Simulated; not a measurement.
# MgAl₂C₂ seen along its three axes

MgAl₂C₂ (space group P3̄m1, No. 164), a = 3.373 Å and c = 5.784 Å. Cell and atoms were relaxed with r²SCAN.

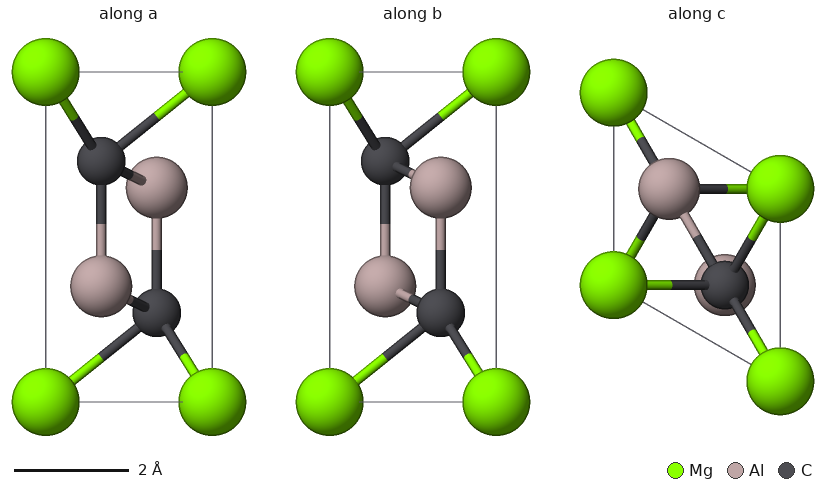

Down c the outline of the cell is a rhombus with angles of 60° and 120°, 3.37 Å on a side. The other two views show the cell's height c = 5.78 Å.

Atoms that lie behind one another merge in such a view: the 12 balls drawn show at 8 places down a, 8 places down b and 6 places down c.

The structure is taken as given: this run doesn't tell whether it is the form that the compound takes at room conditions.

Measured cost: 4.4 s on 4 threads of Intel Xeon 6975P-C (Granite Rapids), shared host (cell relaxation, r2SCAN, MgAl2C2, 5 atoms, k-mesh 9×9×5, cutoff 500 eV).
